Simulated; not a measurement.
## TePb (Fm-3m): mode 4 T1u against carriers, fitted and tested on a withheld row

System: TePb (Fm-3m), 1 Te and 1 Pb in the cell. Cell as run: a = 4.512, b = 4.512, c = 4.512 Å, angles 60.0, 60.0, 60.0°, 2 atoms. From the study “TePb (Fm-3m): zone-centre modes against carrier density”.

Method: DFT LDA, scalar-relativistic, plane waves, PAW; PAW set soft_1. Settings shared by all rows: cutoff 420 eV. At 2 and 10 × 10²⁰ cm⁻³ the coarser mesh moves the optical modes by up to 0.14 cm⁻¹, a measure of the error left by the mesh there. The response is adiabatic: the carriers follow the ions at once. Where they cannot, as for a zone-centre mode faster than their scattering, measured shifts differ, and line shapes are not given here. The background stands for dopants without their size, scattering or local bonds, and the cell is that of the neutral crystal, although carriers also change the volume at rest, which would shift the modes as well. In a polar crystal the carriers also screen the field of the longitudinal modes, often the largest effect; only modes without that field are treated here.

Electrons count positive and holes negative; without the LO-TO term; modes are tracked from the neutral crystal by their patterns, and those within 0.3 cm⁻¹ of each other stand once; the cell of the neutral crystal is kept and the atoms are relaxed where symmetry leaves them free; all runs use 30×30×30 k points and Fermi-Dirac smearing of 0.03 eV.

Computed values, one withheld:

```csv
carriers (10²⁰ cm⁻³),mode 4 T1u (cm⁻¹)
-15,50.77
-10,?
-6,49.54
-4,49.07
-2,48.46
-1,48.07
0,47.50
```

What mode 4 T1u should the row at carriers = -10 10²⁰ cm⁻³ hold? Fit a suitable law to the other rows.

**Law.** No simple law fixes the shift; it is smooth in the density once the band edge is well sampled, so an empirical parabola is fitted to the doped rows. In symbols, ω = c0 + c1 x + c2 x², x in 10²⁰ cm⁻³, with mode 4 T1u in cm⁻¹.

**Fit.** Least squares on 5 rows gives c0 = 47.7335, c1 = -0.37384 and c2 = -0.011435.

```csv
carriers (10²⁰ cm⁻³),computed,fit,computed − fit
-15,50.77,50.768,0.002
-6,49.54,49.565,-0.025
-4,49.07,49.046,0.024
-2,48.46,48.435,0.025
-1,48.07,48.096,-0.026
```

At x = -4 the slope c1 + 2 c2 x is -0.282 cm⁻¹ for each 10²⁰ cm⁻³.

**Prediction.** At carriers = -10 10²⁰ cm⁻³ the law predicts 50.328 cm⁻¹. The computed value is 50.17 cm⁻¹, 0.158 below the prediction (0.3 % of it). The row lies between fitted rows, so this is an interpolation. The miss is 7.1 times the rms residual of the fit, 0.022.

So the prediction fails: the law follows the fitted rows but not this one.

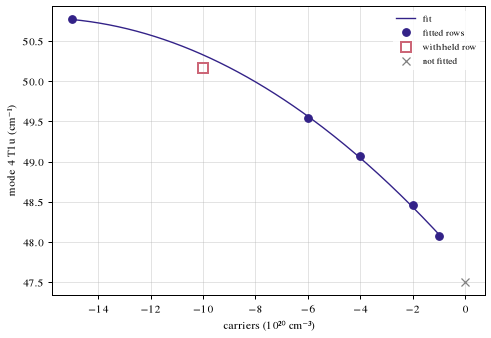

The rows, the fitted law and the withheld row.

Wall times in the study that this comes from, which may hold more runs than are used here (LDA, TePb, 2 atoms, cutoff 420 eV), all on 8 threads of Intel Xeon at 2.70GHz, shared host:

| run | charge | k-mesh | runs | wall time |
| --- | --- | --- | --- | --- |
| cell relaxation | 0 | 8×8×8 to 12×12×12 | 3 | 3.8 to 5 s each |
| SCF | 0 to +0.097397 | 30×30×30 | 7 | 7.8 to 10 s each |
| DFPT phonons | 0 to +0.097397 | 24×24×24 to 30×30×30 | 9 | 72 s to 2.4 min each |

[Logs are printed without paths, hosts, clocks, repeated set-up lines and the standing remarks that a program may print on its own settings, such as how far it seeks lower states.]

[Hosts, paths, dates, database ids (printed as entryN), source tags and the programs' standing remarks are cut or masked in the printed files.]
